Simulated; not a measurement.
**GaSe: single-point calculation**

System: GaSe (8 atoms in the cell).
Method: DFT, PBE, dispersion d3bj, plane waves, PAW, no spin polarisation.

The structure derives from an entry of the Crystallography Open Database. Figures and captions count atoms from 1; the log counts them from 0 in places.

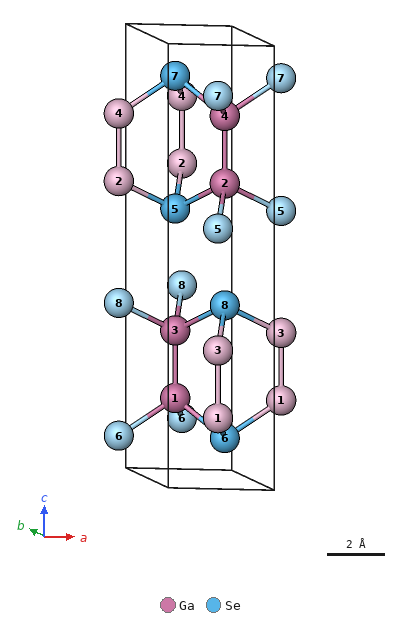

Fig. 1: The input geometry (ball-and-stick view of the cell of the calculation, seen slightly off an axis; neighbours outside the cell are drawn fainter; atoms are numbered from 1 in the order of the input).

**The input**
```yaml
crystal:
  lattice:
    - [3.7704399545, 0.0, 0.0]
    - [-1.8852199773, 3.265296784, 0.0]
    - [0.0, 0.0, 16.0496688779]
  atoms:
    - { symbol: Ga, position: [0.3333333333, 0.6666666667, 0.1739110013] }
    - { symbol: Ga, position: [0.6666666667, 0.3333333333, 0.6739110013] }
    - { symbol: Ga, position: [0.3333333333, 0.6666666667, 0.3260889987] }
    - { symbol: Ga, position: [0.6666666667, 0.3333333333, 0.8260889987] }
    - { symbol: Se, position: [0.3333333333, 0.6666666667, 0.6005625487] }
    - { symbol: Se, position: [0.6666666667, 0.3333333333, 0.1005625487] }
    - { symbol: Se, position: [0.3333333333, 0.6666666667, 0.8994374513] }
    - { symbol: Se, position: [0.6666666667, 0.3333333333, 0.3994374513] }
basis:
  ecutwfc: 420
kpoints:
  mp_grid: { grid: [6, 6, 1] }
  band_path:
    path:
      - [[0.0, 0.0, 0.0], [0.5, 0.0, 0.0], [0.33333333, 0.33333333, 0.0], [0.0, 0.0, 0.0], [0.0, 0.0, 0.5], [0.5, 0.0, 0.5], [0.33333333, 0.33333333, 0.5], [0.0, 0.0, 0.5]]
      - [[0.5, 0.0, 0.5], [0.5, 0.0, 0.0]]
      - [[0.33333333, 0.33333333, 0.5], [0.33333333, 0.33333333, 0.0]]
    npoints: 14
hamiltonian:
  xc: pbe
  dispersion: d3bj
scf:
  occupations: { method: fixed }
  n_extra_bands: 20
output:
  forces: true
  stress: true
  eigenvalues: true
  populations: true
  dos: { projected: true, de: 0.02, nscf_kmesh: { grid: [9, 9, 2] } }
  bader: true
  write_density: true
  write_potential: true
  elf: true
  volumetric_format: npy
```

Machine: 1 thread of Intel Xeon @ 2.70GHz, 189 GiB of memory available, shared host.

Command:
```bash
dft run input.yaml --threads 1 --pin off --max-ram 2560MiB --backend cpu --events-out ev --progress --plain --runs-dir out
```

**Output**
```
scf.n_extra_bands = 20 over 58 filled bands (N_el = 116.0): the run solves 78 bands
Engine: dft, x86_64-unknown-linux-gnu
Pseudopotentials: kind: paw
Pseudopotential: Ga, paw, valence charge 13, recommended cutoff 420 eV (normal), Ga.paw
Pseudopotential: Se, paw, valence charge 16, recommended cutoff 420 eV (normal), Se.paw
Functional definition: PBE
  parameter kappa = 0.804
  parameter beta = 0.06672455060314922
  exchange = pbe_x(kappa = kappa, mu = beta*pi^2/3)
  correlation = pbe_c(beta = beta)
Crystal: 8 atoms, lattice volume = 197.597 Å³
Basis set: ecut = 420 eV, 3893 PW (Γ), exchange–correlation on 54×54×216 points (8 copies of the dense FFT grid, shifted against one another)
Bands: 78, of which v1, the nominal top of the filled ones, is band 58 counted from 1 (57 counted from 0)
Symmetry: 24 space group operations
Space group: P63/mmc (ITA 194), of the structure as read, at distance tolerance 5.8e-5 Å
k-points: 7 of 36
Non-local potential: Ga, projectors of the file, l = 0: 2, l = 1: 2, l = 2: 3, l = 3: 1
Non-local potential: Se, projectors of the file, l = 0: 2, l = 1: 2, l = 2: 3, l = 3: 1
PAW form: soft (Blöchl's): semilocal exchange-correlation on the pseudo side does not see the compensation charge
PAW one-centre angular grid: Ga, 590 points (default); XC on 64 Gauss nodes
PAW one-centre angular grid: Se, 590 points (default); XC on 64 Gauss nodes
Initial density: superposition of atomic densities (neutral atoms: chi_scale 0, normalization atom), corrected by the library's trained network
Initial wavefunctions: pseudopotential atomic-orbital guess
Functional: x = pbe(κ = 0.804, μ = 0.2195149727645171), c = pbe(β = 0.06672455060314922)
SCF iter   1: F=—  HF=-37015.308226 eV  |F-HF|=—  |Δ(HF+E_count)|=         —  Δρ=1.33e-3  dr2=2.13e-3  ethr=1.77e-3  ⟨swp⟩=4.6  Hψ=1675  notcnv=0  defer=119
preconditioner: auto → Resta (q_TF=auto, 2.497 Å⁻¹)  ε∞=3.0  [insulator: Δε(μ)=0.896 eV  Ē_g=16.284 eV  n_scr=66 (ndim 8)  ℏωp=23.0 eV  f_vac=0.101  ε∞_Penn≈3.0]
SCF iter   2: F=—  HF=-37015.305307 eV  |F-HF|=—  |Δ(HF+E_count)|=   2.92e-3  Δρ=7.35e-4  dr2=6.83e-4  ethr=1.84e-6  ⟨swp⟩=2.0  Hψ=1050  notcnv=0  defer=126
SCF iter   3: F=—  HF=-37015.305407 eV  |F-HF|=—  |Δ(HF+E_count)|=   1.00e-4  Δρ=3.52e-4  dr2=1.56e-4  ethr=5.89e-7  ⟨swp⟩=2.0  Hψ=718  notcnv=0  defer=126
SCF iter   4: F=—  HF=-37015.305543 eV  |F-HF|=—  |Δ(HF+E_count)|=   1.36e-4  Δρ=9.98e-5  dr2=1.14e-5  ethr=1.35e-7  ⟨swp⟩=2.0  Hψ=575  notcnv=0  defer=119
SCF iter   5: F=—  HF=-37015.305569 eV  |F-HF|=—  |Δ(HF+E_count)|=   2.55e-5  Δρ=2.76e-5  dr2=2.73e-6  ethr=9.85e-9  ⟨swp⟩=2.0  Hψ=845  notcnv=0  defer=107
SCF iter   6: F=—  HF=-37015.305571 eV  |F-HF|=—  |Δ(HF+E_count)|=   2.15e-6  Δρ=1.24e-5  dr2=4.08e-7  ethr=2.35e-9  ⟨swp⟩=2.0  Hψ=705  notcnv=0  defer=107
SCF iter   7: F=-37015.305572 eV  HF=-37015.305572 eV  |F-HF|=2.47e-8  |Δ(HF+E_count)|=   7.62e-7  Δρ=4.98e-6  dr2=5.96e-8  ethr=8.62e-11  ⟨swp⟩=14.7  Hψ=4385  notcnv=0
SCF 1 converged in 7 iterations: F = -37015.305572 eV  dr2 = 5.96e-8
  greatest PAW one-centre occupation: 1.000 electrons in one spin orbital (limit 2), on the Se atom at site 6 (counted from 0), in its partial waves of l = 2
```

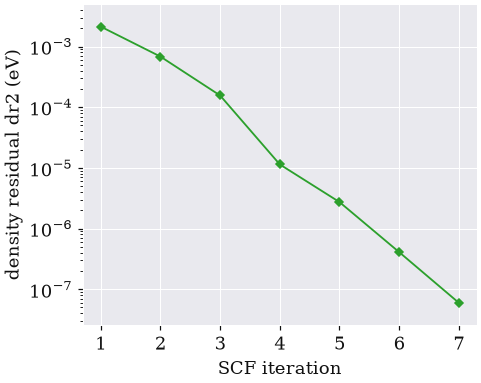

Fig. 2: Convergence of the self-consistent field: density residual dr2 against the SCF iteration. The residual falls at every step.

```
NSCF: frozen V_eff on 129 k-points
NSCF: frozen V_eff on 24 k-points
SCF converged after 7 iterations
Free energy (F): -37015.305572 eV
Harris-Foulkes:  -37015.305572 eV  (|F-HF|=2.47e-8)
Internal energy: -37015.305572 eV  (E = F + TS)
E sigma→0 (E₀):  -37015.305572 eV
Fermi energy:    7.256995 eV
--- Per-component energies (eV) ---
  E_band       = -1871.956441
  E_kinetic    = 935.925670
  E_local      = -18888.712487  (includes V_loc(G=0)·N_el)
  E_nonlocal   = -684.547576
  E_hartree    = 9078.452146
  E_xc         = -692.763358
  E_vxc        = -623.875241  (∫ρ·V_xc dr)
  E_paw        = -15599.690869  (= ΣΔE_a)
  E_vpaw       = -767.662088  (= ΣTr[D̂ρ^β])
  E_aug_tail   = -0.002753  (compensation charges beyond the density's cutoff)
  E_ewald      = -11161.657479
  E_disp       = -2.308863  (pairwise vdW)
  E_smearing   = -0.000000  (= −TS)
  E_closure    = -0.000000  (closes the sum)
  Σ components = -37015.305572   (vs F -37015.305572, Δ=0.00e0)
--- Forces (eV/Å), atoms counted from 1 ---
  atom   1  Ga    -0.00000000    -0.00000000     0.00011347
  atom   2  Ga     0.00000000     0.00000000     0.00011347
  atom   3  Ga     0.00000000    -0.00000000    -0.00011347
  atom   4  Ga     0.00000000     0.00000000    -0.00011347
  atom   5  Se    -0.00000000    -0.00000000     0.00008303
  atom   6  Se     0.00000000     0.00000000     0.00008303
  atom   7  Se    -0.00000000    -0.00000000    -0.00008303
  atom   8  Se     0.00000000     0.00000000    -0.00008303
  max |Σ_I F_I| component: 4.63e-18 eV/Å
--- Stress (GPa, compression-positive) ---
        0.000784      -0.000000       0.000000
        0.000000       0.000784       0.000000
        0.000000       0.000000      -0.001312
  P = ⅓ Tr σ = 0.0001 GPa (0.001 kbar)
--- Band table (eV; the first three rows and the last of 7) ---
  k-point 0: bands = ["-40.4477", "-40.4477", "-40.4477", "-40.4477", "-40.4477", "-40.4477", "-40.4477", "-40.4477", "-40.4080", "-40.4080", "-40.4080", "-40.4080", "-40.4078", "-40.4078", "-40.4078", "-40.4078", "-40.3937", "-40.3937", "-40.3937", "-40.3937", "-7.8973", "-7.8970", "-7.7736", "-7.7736", "-7.7735", "-7.7735", "-7.7134", "-7.7134", "-7.7133", "-7.7133", "-7.7130", "-7.7130", "-7.7130", "-7.7130", "-7.5608", "-7.5592", "-7.5592", "-7.5591", "-7.5591", "-7.5522", "-6.9498", "-6.7544", "-6.7376", "-6.5286", "0.1730", "0.5539", "2.5539", "3.5994", "5.6606", "5.8306", "5.8306", "5.9527", "5.9527", "5.9537", "5.9537", "6.0824", "6.0824", "7.2570", "8.1531", "9.1302", "9.4184", "9.5290", "11.1917", "11.1917", "11.2755", "11.2755", "12.5586", "12.5586", "12.7376", "12.7376", "13.4283", "13.5665", "14.5654", "15.5381", "16.0011", "16.1940", "16.1940", "16.4914"]
  k-point 1: bands = ["-40.4477", "-40.4477", "-40.4476", "-40.4476", "-40.4475", "-40.4475", "-40.4475", "-40.4475", "-40.4080", "-40.4080", "-40.4080", "-40.4080", "-40.4079", "-40.4079", "-40.4078", "-40.4078", "-40.3936", "-40.3936", "-40.3936", "-40.3936", "-7.9029", "-7.9012", "-7.8339", "-7.8282", "-7.7858", "-7.7780", "-7.7709", "-7.7708", "-7.7177", "-7.7177", "-7.7059", "-7.7059", "-7.7026", "-7.7026", "-7.5972", "-7.5943", "-7.5611", "-7.5610", "-7.4942", "-7.4941", "-6.6390", "-6.4590", "-6.4555", "-6.2595", "0.3462", "0.6115", "2.6652", "3.0642", "4.1540", "4.3481", "4.4440", "5.1293", "5.4029", "5.5556", "5.5686", "5.7357", "6.0853", "6.9558", "9.4499", "9.7187", "9.7884", "10.0326", "11.1585", "11.3977", "11.6242", "11.6451", "11.8569", "12.3034", "13.3301", "13.3948", "13.4429", "14.1902", "14.2103", "14.6415", "15.3803", "15.8337", "16.1179", "16.2111"]
  k-point 2: bands = ["-40.4476", "-40.4476", "-40.4476", "-40.4476", "-40.4471", "-40.4471", "-40.4471", "-40.4471", "-40.4081", "-40.4081", "-40.4080", "-40.4080", "-40.4080", "-40.4080", "-40.4078", "-40.4078", "-40.3934", "-40.3934", "-40.3934", "-40.3934", "-7.9533", "-7.9477", "-7.8712", "-7.8638", "-7.8618", "-7.8601", "-7.7694", "-7.7692", "-7.7273", "-7.7273", "-7.6874", "-7.6874", "-7.6808", "-7.6807", "-7.6082", "-7.6072", "-7.5650", "-7.5648", "-7.4556", "-7.4555", "-5.9490", "-5.8133", "-5.8050", "-5.6596", "0.2377", "0.3145", "1.4550", "1.6593", "2.8546", "3.4503", "3.8850", "4.7480", "4.9202", "4.9664", "5.0242", "5.1619", "5.8211", "5.9539", "8.6680", "8.9484", "9.3020", "9.3936", "11.1040", "11.2448", "11.5458", "11.7229", "11.8633", "12.0063", "13.9379", "14.1059", "14.3609", "14.5703", "15.2028", "15.5142", "15.8484", "16.0417", "16.2628", "16.4704"]
  k-point 6: bands = ["-40.4473", "-40.4473", "-40.4473", "-40.4473", "-40.4472", "-40.4472", "-40.4472", "-40.4472", "-40.4081", "-40.4081", "-40.4080", "-40.4080", "-40.4080", "-40.4080", "-40.4079", "-40.4079", "-40.3933", "-40.3933", "-40.3933", "-40.3933", "-7.9784", "-7.9784", "-7.9046", "-7.9046", "-7.8602", "-7.8602", "-7.7837", "-7.7834", "-7.7155", "-7.7155", "-7.6929", "-7.6929", "-7.6767", "-7.6767", "-7.5915", "-7.5915", "-7.5839", "-7.5835", "-7.4391", "-7.4391", "-5.2492", "-5.2492", "-5.1681", "-5.1681", "-0.0940", "-0.0940", "0.9151", "0.9151", "2.5186", "2.7251", "2.8836", "3.1458", "4.1921", "4.1921", "4.9908", "4.9908", "5.0261", "5.0261", "8.7382", "9.3251", "9.8797", "9.8797", "11.0700", "11.0700", "11.3158", "12.7394", "13.3349", "13.3349", "14.4689", "14.4689", "14.5394", "15.2908", "15.5248", "15.5248", "15.5479", "15.5479", "16.0250", "16.4172"]
--- Löwdin populations: 8 sites ---
  site symbol       q [e]
     0     Ga     12.9096
     1     Ga     12.9096
     2     Ga     12.9096
     3     Ga     12.9096
     4     Se     16.0308
     5     Se     16.0308
     6     Se     16.0308
     7     Se     16.0308
  spilling = 0.002055 (of n_electrons = 116.000000)
--- Bader charges: 8 sites ---
  site symbol  charge [e]  shift [e]
     0     Ga      0.6707     0.0007
     1     Ga      0.6707     0.0007
     2     Ga      0.6707     0.0007
     3     Ga      0.6707     0.0007
     4     Se     -0.6707     0.0007
     5     Se     -0.6707     0.0007
     6     Se     -0.6707     0.0007
     7     Se     -0.6707     0.0007
  estimated error of the sums over rays = 2.7e-4 e
```

**File bader_charges.tsv**
```
# site	symbol	x_ang	y_ang	z_ang	partial_charge_e	electrons	volume_ang3	relative_density_drop	shared_charge_e	partial_wave_shift_e
# quadrature_error_electrons = 2.7e-4
0	Ga	0.0000	2.1769	2.7912	0.67072	30.32928	17.83	-	0.67072	0.00066
1	Ga	1.8852	1.0884	10.8160	0.67072	30.32928	17.83	-	0.67072	0.00066
2	Ga	0.0000	2.1769	5.2336	0.67071	30.32929	17.83	-	0.67071	0.00066
3	Ga	1.8852	1.0884	13.2585	0.67072	30.32928	17.83	-	0.67072	0.00066
4	Se	0.0000	2.1769	9.6388	-0.67072	34.67072	31.57	-	-0.67072	0.00066
5	Se	1.8852	1.0884	1.6140	-0.67072	34.67072	31.57	-	-0.67072	0.00066
6	Se	0.0000	2.1769	14.4357	-0.67072	34.67072	31.57	-	-0.67072	0.00066
7	Se	1.8852	1.0884	6.4108	-0.67071	34.67071	31.57	-	-0.67071	0.00066
```

**Summary**

- outcome: converged
- space group (tolerance 0.01 Å): P6₃/mmc (194)
- electrons treated: 116
- free energy: −37015.3056 eV
- Fermi energy: 7.257 eV
- gap on the k-point mesh: 0.90 eV
- gap on the band path: 0.90 eV
- pressure: 0.00 GPa
- largest force (length of the vector): under 0.001 eV/Å
- wall time: 2.6 min
- peak memory: 1.1 GiB

**Notes**

These settings are looser than, or depart from, a standard set-up, so the numbers are not reference values for this system.
